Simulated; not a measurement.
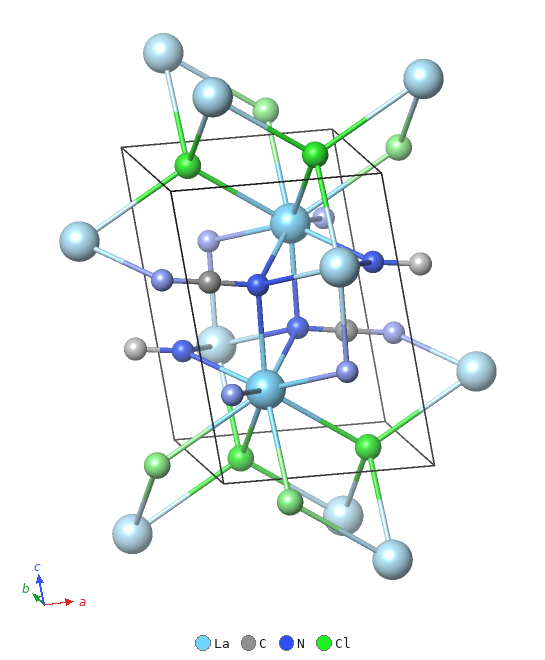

The figure gives a ball-and-stick picture of the atoms, viewed from a general direction. The wireframe shows the conventional unit cell. Periodic images bonded to atoms of the box are shown as well, in fainter colours.

LaCN2Cl, space group P2_1/m (No. 11), a = 5.37 Å, b = 4.04 Å, c = 7.64 Å, α = 90.00°, β = 100.17°, γ = 90.00°.

Computational set-up: DFT PBE, scalar-relativistic, plane waves, PAW, plane-wave cutoff 420 eV, k-points about 0.49 Å⁻¹ apart, Gaussian smearing of 0.02 eV, no spin polarisation.

### Metal or not?

An insulator at this level, with a gap of 3.33 eV on the k-mesh (the true edges may lie between mesh points, so the gap can be somewhat smaller).

Source of the structure: a structure as deposited in the Crystallography Open Database. The atoms were relaxed in a fixed cell with the program, DFT PBE, scalar-relativistic, plane waves, PAW.

A run of the PBE relaxation behind this (20 atoms in its input) took 17 s on 8 threads of Arm Neoverse V1, with a peak memory of 0.88 GiB. The host was shared, so the time is rough. The program was a development build.
